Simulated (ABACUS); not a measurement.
## CuO: band-structure run (part 1 of 2)

CuO (C2/c, 4 atoms in the cell), computed with Kohn-Sham DFT of a periodic cell, r2SCAN, SG15 ONCV 1.2 PBE, no spin polarisation (ABACUS 3.10.1).

The structure derives from an entry of the Crystallography Open Database. It belongs to a series of runs on one base structure; here: bands on the converged density.

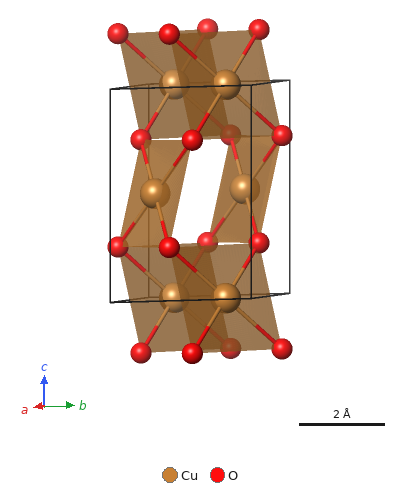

Fig. 1: The structure (polyhedral view of the cell 2 times as large as that of the calculation, set on its symmetry axes, seen at an oblique angle; polyhedra are completed across the faces of the cell).

## Key numbers

- outcome: converged
- space group (tolerance 0.01 Å): C2/c (15)
- electrons treated: 50
- Fermi energy of the self-consistent step: 12.385 eV
- hardware: 4 threads of Intel Xeon (Sapphire Rapids), 16 GiB of memory available, shared host

## Remarks

The run has no spin polarisation, so a magnetic state may lie lower.

## Input file
```
INPUT_PARAMETERS
suffix              CuO
calculation         nscf
basis_type          pw
pseudo_dir          ./
symmetry            -1
dft_functional      MGGA_X_R2SCAN+MGGA_C_R2SCAN
ecutwfc             106.0
pseudo_rcut         10
nspin               1
nbands              36
ks_solver           dav
smearing_method     fd
smearing_sigma      0.00367493
scf_thr             1e-08
scf_nmax            100
mixing_type         broyden
mixing_beta         0.7
mixing_tau          1
init_chg            file
pw_diag_thr         1e-07
out_band            1
kpar                4
```

## File STRU
```
ATOMIC_SPECIES
Cu 63.5460 Cu_ONCV_PBE-1.2.upf
O 15.9990 O_ONCV_PBE-1.2.upf

LATTICE_CONSTANT
1.8897261246

LATTICE_VECTORS
2.3418500000 -1.7113000000 0.0000000000
2.3418500000 1.7113000000 0.0000000000
-0.8500274268 0.0000000000 5.0578693947

ATOMIC_POSITIONS
Direct

Cu
0.0
2
0.5000000000 0.0000000000 0.5000000000 1 1 1
0.0000000000 0.5000000000 0.0000000000 1 1 1

O
0.0
2
0.4184000000 0.5816000000 0.7500000000 1 1 1
0.5816000000 0.4184000000 0.2500000000 1 1 1
```

## File KPT
```
K_POINTS
15
Line
0.00000000 0.00000000 0.00000000 10 // G
-0.50000000 -0.50000000 0.00000000 10 // Y
-0.52478477 -0.52478477 0.32750988 10 // F
-0.50000000 -0.50000000 0.50000000 10 // L
-0.63350759 -0.36649241 0.50000000 1 // I
-0.36649241 0.36649241 0.50000000 10 // I1
0.00000000 0.00000000 0.50000000 10 // Z
-0.47521523 -0.47521523 0.67249012 1 // F1
-0.50000000 -0.50000000 0.00000000 10 // Y
-0.61273163 -0.38726837 0.00000000 1 // X1
-0.38726837 0.38726837 0.00000000 10 // X
0.00000000 0.00000000 0.00000000 10 // G
-0.50000000 0.00000000 0.00000000 1 // N
-0.50000000 0.00000000 0.50000000 10 // M
0.00000000 0.00000000 0.00000000 1 // G
```

Launch command:
```bash
OMP_NUM_THREADS=1 mpirun -np 4 abacus > log
```

## Output
```
ABACUS v3.10.1

               Atomic-orbital Based Ab-initio Computation at UStc

 ------------------------------------------------------------------------------------

 READING GENERAL INFORMATION
                           global_out_dir = OUT.CuO/
                           global_in_card = INPUT
                               pseudo_dir = ./
                              orbital_dir =
                                    DSIZE = 4
                                    GSIZE = 1

 READING UNITCELL INFORMATION
                                    ntype = 2
                  lattice constant (Bohr) = 1.88973
              lattice constant (Angstrom) = 1

 READING ATOM TYPE 1
                               atom label = Cu
                      L=0, number of zeta = 1
                      L=1, number of zeta = 1
                      L=2, number of zeta = 1
             number of atom for this type = 2

 READING ATOM TYPE 2
                               atom label = O
                      L=0, number of zeta = 1
                      L=1, number of zeta = 1
                      L=2, number of zeta = 1
             number of atom for this type = 2

                        TOTAL ATOM NUMBER = 4
DIRECT COORDINATES
    atom                   x                   y                   z     mag                  vx                  vy                  vz
taud_Cu1            0.5000000000        0.0000000000        0.5000000000  0.0000        0.0000000000        0.0000000000        0.0000000000
taud_Cu2            0.0000000000        0.5000000000        0.0000000000  0.0000        0.0000000000        0.0000000000        0.0000000000
taud_O1            0.4184000000        0.5816000000        0.7500000000  0.0000        0.0000000000        0.0000000000        0.0000000000
taud_O2            0.5816000000        0.4184000000        0.2500000000  0.0000        0.0000000000        0.0000000000        0.0000000000

                          Volume (Bohr^3) = 273.577
                             Volume (A^3) = 40.5399

 Lattice vectors: (Cartesian coordinate: in unit of a_0)
             +2.34185             -1.7113                  +0
             +2.34185             +1.7113                  +0
            -0.850027                  +0            +5.05787
 Reciprocal vectors: (Cartesian coordinate: in unit of 2 pi/a_0)
            +0.213506           -0.292176           +0.035882
            +0.213506           +0.292176           +0.035882
                   -0                  -0           +0.197712
 The esolver type has been set to : ksdft_pw

                PAO radial cut off (Bohr) = 10

 Read in pseudopotential file is Cu_ONCV_PBE-1.2.upf
                     pseudopotential type = NC
          exchange-correlation functional = PBE
                 nonlocal core correction = 0
                        valence electrons = 19
                                     lmax = 2
                           number of zeta = 0
                     number of projectors = 6
                           L of projector = 0
                           L of projector = 0
                           L of projector = 1
                           L of projector = 1
                           L of projector = 2
                           L of projector = 2
 XC functional updated to : MGGA_X_R2SCAN+MGGA_C_R2SCAN
          exchange-correlation functional = MGGA_X_R2SCAN+MGGA_C_R2SCAN
                PAO radial cut off (Bohr) = 10

 Read in pseudopotential file is O_ONCV_PBE-1.2.upf
                     pseudopotential type = NC
          exchange-correlation functional = PBE
                 nonlocal core correction = 0
                        valence electrons = 6
                                     lmax = 1
                           number of zeta = 0
                     number of projectors = 4
                           L of projector = 0
                           L of projector = 0
                           L of projector = 1
                           L of projector = 1
 XC functional updated to : MGGA_X_R2SCAN+MGGA_C_R2SCAN
          exchange-correlation functional = MGGA_X_R2SCAN+MGGA_C_R2SCAN
     initial pseudo atomic orbital number = 0

 SETUP THE ELECTRONS NUMBER
            electron number of element Cu = 19
      total electron number of element Cu = 38
             electron number of element O = 6
       total electron number of element O = 12
            AUTOSET number of electrons:  = 50
                           occupied bands = 25
                                   NBANDS = 36
                                   NLOCAL = 36

%%%%%%%%%%%%%%%%%%%%%%%%%%%%%%%%%%%%%%%%%%%%%%%%%%%%%%%%%%%%%%%%%%%%%%%%%%%%%%%%%%%%%%%%%%%%%%%%%%%%%%%%%%
 Warning: the number of valence electrons in pseudopotential > 11 for Cu: [Ar] 3d10 4s1
 Pseudopotentials with additional electrons can yield (more) accurate outcomes, but may be less efficient.
 If you're confident that your chosen pseudopotential is appropriate, you can safely ignore this warning.
%%%%%%%%%%%%%%%%%%%%%%%%%%%%%%%%%%%%%%%%%%%%%%%%%%%%%%%%%%%%%%%%%%%%%%%%%%%%%%%%%%%%%%%%%%%%%%%%%%%%%%%%%%

 SETUP THE PLANE WAVE BASIS
 energy cutoff for charge/potential (unit:Ry) = 424
            fft grid for charge/potential = [ 36, 36, 64 ]
                        fft grid division = [ 1, 1, 1 ]
        big fft grid for charge/potential = [ 36, 36, 64 ]
                                     nbxx = 82944
                                     nrxx = 82944

 SETUP PLANE WAVES FOR CHARGE/POTENTIAL
                    number of plane waves = 40315
                         number of sticks = 953

 PARALLEL PW FOR CHARGE/POTENTIAL
     PROC   COLUMNS(POT)             PW
        1            953          40315
 --------------- sum -------------------
        1            953          40315
                            number of |g| = 10442
                                  max |g| = 38.353
                                  min |g| = 0

----------- Double Check Mixing Parameters Begin ------------
mixing_type: broyden
mixing_beta: 0.7
mixing_gg0: 1
mixing_gg0_min: 0.1
mixing_ndim: 8
----------- Double Check Mixing Parameters End ------------

 SETUP K-POINTS
                                    nspin = 1
                                   nkstot = 105
K-POINTS DIRECT COORDINATES
 KPOINTS    DIRECT_X    DIRECT_Y    DIRECT_Z  WEIGHT
       1  0.00000000  0.00000000  0.00000000  1.0000
       2 -0.05000000 -0.05000000  0.00000000  1.0000
       3 -0.10000000 -0.10000000  0.00000000  1.0000
       4 -0.15000000 -0.15000000  0.00000000  1.0000
       5 -0.20000000 -0.20000000  0.00000000  1.0000
       6 -0.25000000 -0.25000000  0.00000000  1.0000
       7 -0.30000000 -0.30000000  0.00000000  1.0000
       8 -0.35000000 -0.35000000  0.00000000  1.0000
       9 -0.40000000 -0.40000000  0.00000000  1.0000
      10 -0.45000000 -0.45000000  0.00000000  1.0000
      11 -0.50000000 -0.50000000  0.00000000  1.0000
      12 -0.50247848 -0.50247848  0.03275099  1.0000
      13 -0.50495695 -0.50495695  0.06550198  1.0000
      14 -0.50743543 -0.50743543  0.09825296  1.0000
      15 -0.50991391 -0.50991391  0.13100395  1.0000
      16 -0.51239239 -0.51239239  0.16375494  1.0000
      17 -0.51487086 -0.51487086  0.19650593  1.0000
      18 -0.51734934 -0.51734934  0.22925692  1.0000
      19 -0.51982782 -0.51982782  0.26200790  1.0000
      20 -0.52230629 -0.52230629  0.29475889  1.0000
      21 -0.52478477 -0.52478477  0.32750988  1.0000
      22 -0.52230629 -0.52230629  0.34475889  1.0000
      23 -0.51982782 -0.51982782  0.36200790  1.0000
      24 -0.51734934 -0.51734934  0.37925692  1.0000
      25 -0.51487086 -0.51487086  0.39650593  1.0000
      26 -0.51239239 -0.51239239  0.41375494  1.0000
      27 -0.50991391 -0.50991391  0.43100395  1.0000
      28 -0.50743543 -0.50743543  0.44825296  1.0000
      29 -0.50495695 -0.50495695  0.46550198  1.0000
      30 -0.50247848 -0.50247848  0.48275099  1.0000
[... 75 further k points ...]

           k-point number in this process = 27
       minimum distributed K point number = 26

[... K-POINTS CARTESIAN COORDINATES: 27 rows ...]

[... K-POINTS DIRECT COORDINATES: 27 rows ...]

 SETUP PLANE WAVES FOR WAVE FUNCTIONS
     energy cutoff for wavefunc (unit:Ry) = 106
              fft grid for wave functions = [ 36, 36, 64 ]
                    number of plane waves = 6239
                         number of sticks = 281

 PARALLEL PW FOR WAVE FUNCTIONS
     PROC   COLUMNS(POT)             PW
        1            281           6239
 --------------- sum -------------------
        1            281           6239

 SETUP NONLOCAL PSEUDOPOTENTIALS IN PLANE WAVE BASIS
 Cu non-local projectors:
 projector 1 L=0
 projector 2 L=0
 projector 3 L=1
 projector 4 L=1
 projector 5 L=2
 projector 6 L=2
 O non-local projectors:
 projector 1 L=0
 projector 2 L=0
 projector 3 L=1
 projector 4 L=1
      TOTAL NUMBER OF NONLOCAL PROJECTORS = 52

 Init Non-Local PseudoPotential table :
 Init Non-Local-Pseudopotential done.

                                     npwx = 5067

 -------------------------------------------
 NONSELF-CONSISTENT
 -------------------------------------------
                                 init_chg = file
 try to read charge from file
 Read in the charge density: OUT.CuO//CuO-CHARGE-DENSITY.restart
 try to read kinetic energy density from file
 Read in the kinetic energy density: OUT.CuO//CuO-TAU-DENSITY.restart

 PW ALGORITHM --------------- ION=   1  ELEC=   1--------------------------------

 k(1/105) Iter steps (avg)=13 threshold=1e-07
 k(2/105) Iter steps (avg)=13 threshold=1e-07
 k(3/105) Iter steps (avg)=13 threshold=1e-07
 k(4/105) Iter steps (avg)=13 threshold=1e-07
 k(5/105) Iter steps (avg)=13 threshold=1e-07
 k(6/105) Iter steps (avg)=14 threshold=1e-07
 k(7/105) Iter steps (avg)=14 threshold=1e-07

 k(8/105) Iter steps (avg)=16 threshold=1e-07

 k(9/105) Iter steps (avg)=21 threshold=1e-07
```
